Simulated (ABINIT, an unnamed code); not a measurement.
# RbCl (Pm-3m): elastic constants by linear response, part 2 of 3

Wanted: the second derivatives of the energy of RbCl (Pm-3m) by strain, field and displacement.

ABINIT 10.8.3; DFT LDA, scalar-relativistic, plane waves, PseudoDojo norm-conserving pseudopotentials.

So far. Step 5 (Zone-centre response): The acoustic modes at Γ come out as far as 0.5 cm⁻¹ from zero, where they should vanish, a small numerical error; the Born charges miss their sum rule by 0.0011 e, which is good. The relaxed cell has a = 3.785 Å (conventional setting).

### Step 6. Modes with the sum rule

anaddb reads the merged derivatives, imposes the acoustic sum rule and charge neutrality, and adds the LO-TO term along chosen directions. Relaxed-ion constants follow from the clamped ones, the internal strain and the force constants.

Input file anaddb.abi:

```
ddb_filepath "gamma_DDB"
output_file "anaddb.abo"
outdata_prefix "anaddb"
asr 1
chneut 1
enunit 2
eivec 1
nph1l 1
qph1l 0.0 0.0 0.0 1.0
dieflag 3
nph2l 3
qph2l 
    1.0 0.0 0.0 0.0
    0.0 0.0 1.0 0.0
    1.0 1.0 1.0 0.0
elaflag 3
instrflag 1
```

Input file mrgddb.in:

```
gamma_DDB
merged
2
dfpt_gammao_DS2_DDB
gso_DDB
```

Run with:

```console
$ mrgddb < mrgddb.in > mrgddb.log
$ OMP_NUM_THREADS=1 anaddb anaddb.abi > anaddb.log
```

anaddb.abo, the main output file:

```text
[banners, grids, parts of the stress and lines that vanish by symmetry left out]
-outvars_anaddb: echo values of input variables ----------------------

 Flags :
[...]
Dielectric Tensor and Effective Charges
[...]
Effective charge tensors after
[...]
Phonon wavevector (reduced coordinates) :  0.00000  0.00000  0.00000
 Phonon energies in Hartree :
[...]
Phonon energies in meV     :
-  0.000000E+00  0.000000E+00  0.000000E+00  1.489136E+01  1.489136E+01
-  1.489136E+01
 Phonon frequencies in cm-1    :
-  0.000000E+00  0.000000E+00  0.000000E+00  1.201070E+02  1.201070E+02
-  1.201070E+02
 Phonon frequencies in Thz     :
-  0.000000E+00  0.000000E+00  0.000000E+00  3.600716E+00  3.600716E+00
-  3.600716E+00
 Phonon energies in Kelvin  :
-  0.000000E+00  0.000000E+00  0.000000E+00  1.728071E+02  1.728071E+02
-  1.728071E+02
[...]
-  1  0.00000000E+00  0.00000000E+00  2.12995258E-03
-     0.00000000E+00  0.00000000E+00  0.00000000E+00
-  2  0.00000000E+00  0.00000000E+00  2.12995338E-03
-     0.00000000E+00  0.00000000E+00  0.00000000E+00
[...]
-  1  0.00000000E+00 -2.12995258E-03  0.00000000E+00
-     0.00000000E+00  0.00000000E+00  0.00000000E+00
-  2  0.00000000E+00 -2.12995338E-03  0.00000000E+00
-     0.00000000E+00  0.00000000E+00  0.00000000E+00
[...]
-  1  2.12995258E-03  0.00000000E+00  0.00000000E+00
-     0.00000000E+00  0.00000000E+00  0.00000000E+00
-  2  2.12995338E-03  0.00000000E+00  0.00000000E+00
-     0.00000000E+00  0.00000000E+00  0.00000000E+00
[...]
-  1  0.00000000E+00  0.00000000E+00  1.37180851E-03
-     0.00000000E+00  0.00000000E+00  0.00000000E+00
-  2  0.00000000E+00  0.00000000E+00 -3.30709399E-03
-     0.00000000E+00  0.00000000E+00  0.00000000E+00
[...]
-  1  0.00000000E+00  1.37180851E-03  0.00000000E+00
-     0.00000000E+00  0.00000000E+00  0.00000000E+00
-  2  0.00000000E+00 -3.30709399E-03  0.00000000E+00
-     0.00000000E+00  0.00000000E+00  0.00000000E+00
[...]
-  1  1.37180851E-03  0.00000000E+00  0.00000000E+00
-     0.00000000E+00  0.00000000E+00  0.00000000E+00
-  2 -3.30709399E-03  0.00000000E+00  0.00000000E+00
-     0.00000000E+00  0.00000000E+00  0.00000000E+00
[...]
-     1         -0.000000    -0.000000    -0.000000     0.000000
-     2         -0.000000     0.000000    -0.000000     0.000000
-     3         -0.000000    -0.000000     0.000000     0.000000
-     4         -0.000000    -0.000000     1.612227     1.612227
-     5          0.000006     1.612227     0.000000     1.612227
-     6          1.612227    -0.000006     0.000000     1.612227
[...]
-   1     Real    0.0000E+00  0.0000E+00  0.0000E+00  0.0000E+00  0.0000E+00  0.0000E+00  0.0000E+00
[...]
-   2     Real    0.0000E+00  0.0000E+00  0.0000E+00  0.0000E+00  0.0000E+00  0.0000E+00  0.0000E+00
[...]
-   3     Real    0.0000E+00  0.0000E+00  0.0000E+00  0.0000E+00  0.0000E+00  0.0000E+00  0.0000E+00
[...]
-   4     Real    0.0000E+00  0.0000E+00  3.3319E-05  0.0000E+00  0.0000E+00  0.0000E+00  3.3319E-05
[...]
-   5     Real    0.0000E+00  3.3319E-05  0.0000E+00  1.1824E-10  0.0000E+00  0.0000E+00  3.3319E-05
[...]
-   6     Real    3.3319E-05  0.0000E+00  0.0000E+00 -1.1824E-10  0.0000E+00  0.0000E+00  3.3319E-05
[...]
Phonon at Gamma, with non-analyticity in the
[...]
Phonon energies in Hartree :
[...]
Phonon energies in meV     :
-  0.000000E+00  0.000000E+00  0.000000E+00  1.489136E+01  1.489136E+01
-  2.266186E+01
 Phonon frequencies in cm-1    :
-  0.000000E+00  0.000000E+00  0.000000E+00  1.201070E+02  1.201070E+02
-  1.827802E+02
 Phonon frequencies in Thz     :
-  0.000000E+00  0.000000E+00  0.000000E+00  3.600716E+00  3.600716E+00
-  5.479613E+00
 Phonon energies in Kelvin  :
-  0.000000E+00  0.000000E+00  0.000000E+00  1.728071E+02  1.728071E+02
-  2.629800E+02
[...]
-  1  0.00000000E+00  0.00000000E+00  2.12995258E-03
-     0.00000000E+00  0.00000000E+00  0.00000000E+00
-  2  0.00000000E+00  0.00000000E+00  2.12995338E-03
-     0.00000000E+00  0.00000000E+00  0.00000000E+00
[...]
Phonon at Gamma, with non-analyticity in the
[...]
Phonon energies in Hartree :
[...]
Phonon energies in meV     :
-  0.000000E+00  0.000000E+00  0.000000E+00  1.489136E+01  1.489136E+01
-  2.266186E+01
 Phonon frequencies in cm-1    :
-  0.000000E+00  0.000000E+00  0.000000E+00  1.201070E+02  1.201070E+02
-  1.827802E+02
 Phonon frequencies in Thz     :
-  0.000000E+00  0.000000E+00  0.000000E+00  3.600716E+00  3.600716E+00
-  5.479613E+00
 Phonon energies in Kelvin  :
-  0.000000E+00  0.000000E+00  0.000000E+00  1.728071E+02  1.728071E+02
-  2.629800E+02
[...]
Phonon at Gamma, with non-analyticity in the
[...]
Phonon energies in Hartree :
[...]
Phonon energies in meV     :
-  0.000000E+00  0.000000E+00  0.000000E+00  1.489136E+01  1.489136E+01
-  2.266186E+01
 Phonon frequencies in cm-1    :
-  0.000000E+00  0.000000E+00  0.000000E+00  1.201070E+02  1.201070E+02
-  1.827802E+02
 Phonon frequencies in Thz     :
-  0.000000E+00  0.000000E+00  0.000000E+00  3.600716E+00  3.600716E+00
-  5.479613E+00
 Phonon energies in Kelvin  :
-  0.000000E+00  0.000000E+00  0.000000E+00  1.728071E+02  1.728071E+02
-  2.629800E+02
[...]
-  1  6.43779710E-07 -2.12995169E-03 -1.88485451E-06
-     0.00000000E+00  0.00000000E+00  0.00000000E+00
-  2  6.43932848E-07 -2.12995234E-03 -1.88470233E-06
-     0.00000000E+00  0.00000000E+00  0.00000000E+00
[...]
-  1  2.12995247E-03  6.43442699E-07  4.82466341E-07
-     0.00000000E+00  0.00000000E+00  0.00000000E+00
-  2  2.12995312E-03  6.43290057E-07  4.82313638E-07
-     0.00000000E+00  0.00000000E+00  0.00000000E+00
[...]
-  1  1.51251677E-04  8.85504483E-04 -1.03675616E-03
-     0.00000000E+00  0.00000000E+00  0.00000000E+00
-  2 -3.64630711E-04 -2.13473421E-03  2.49936492E-03
-     0.00000000E+00  0.00000000E+00  0.00000000E+00
[...]
-  1  1.10981770E-03 -6.85896645E-04 -4.23921055E-04
-     0.00000000E+00  0.00000000E+00  0.00000000E+00
-  2 -2.67549838E-03  1.65352865E-03  1.02196973E-03
-     0.00000000E+00  0.00000000E+00  0.00000000E+00
[...]
Direction                     Dielectric constant
[...]
Elastic Tensor (clamped ion) (unit:10^2GP):
[...]
Elastic Tensor (relaxed ion) (unit:10^2GP):
[...]
0.0000000  -0.0000000  -0.0000000   0.0000000   7.4257627  -0.0000000
  -0.0000000   0.0000000   0.0000000  -0.0000000  -0.0000000   7.4257608
-
```

Numbers from this step:

| Item | Value |
| --- | --- |
| mean static dielectric constant | 6.722 |
| highest mode moved by the LO-TO term | 182.8 cm⁻¹ |

No LO-TO term; unit eigenvectors of the mass-weighted matrix, from anaddb's displacements. The modes at Γ (shares of kinetic energy by element, %):

| mode | frequency (cm⁻¹) | symmetry | Rb % | Cl % |
| --- | --- | --- | --- | --- |
| 1 | 0.0 | acoustic | 71 | 29 |
| 2 | 0.0 | acoustic | 71 | 29 |
| 3 | 0.0 | acoustic | 71 | 29 |
| 4 | 120.1 | T1u | 29 | 71 |
| 5 | 120.1 | T1u | 29 | 71 |
| 6 | 120.1 | T1u | 29 | 71 |

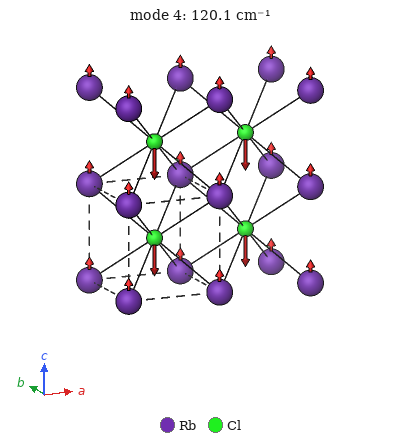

Displacement patterns of mode 4 at Γ; arrows are exaggerated. 2×1×2 cells are drawn. Some periodic images of atoms are drawn too.

Trace of the oscillator strength, degenerate modes summed. Infrared lines, with heights relative to the strongest:

| position (cm⁻¹) | lines merged | IR intensity, relative |
| --- | --- | --- |
| 120 | 3 | 100 |

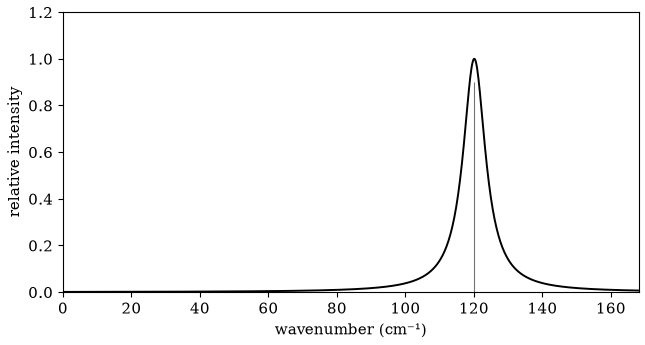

The infrared spectrum, broadened with Lorentzians of width 8 cm⁻¹; bars mark the lines.

Static dielectric tensor (ions relaxed, fixed cell):

```
6.72 0.00 0.00
0.00 6.72 0.00
0.00 0.00 6.72
```

C, clamped ions (GPa):

```
52.86 14.18 14.18  0.00  0.00  0.00
14.18 52.86 14.18  0.00  0.00  0.00
14.18 14.18 52.86  0.00  0.00  0.00
 0.00  0.00  0.00 13.47  0.00  0.00
 0.00  0.00  0.00  0.00 13.47  0.00
 0.00  0.00  0.00  0.00  0.00 13.47
```

C, relaxed ions (GPa):

```
52.86 14.18 14.18  0.00  0.00  0.00
14.18 52.86 14.18  0.00  0.00  0.00
14.18 14.18 52.86  0.00  0.00  0.00
 0.00  0.00  0.00 13.47  0.00  0.00
 0.00  0.00  0.00  0.00 13.47  0.00
 0.00  0.00  0.00  0.00  0.00 13.47
```

The rule moves no optical mode by more than 0.1 cm⁻¹.

(Part 2 of 3 ends here.)

[Host names and launcher messages were left out of these logs when they were recorded.]

[Logs are printed without paths, hosts, clocks, repeated set-up lines and the standing remarks that a program may print on its own settings, such as how far it seeks lower states.]

[Hosts, paths, dates, database ids (printed as entryN), source tags and the programs' standing remarks are cut or masked in the printed files.]
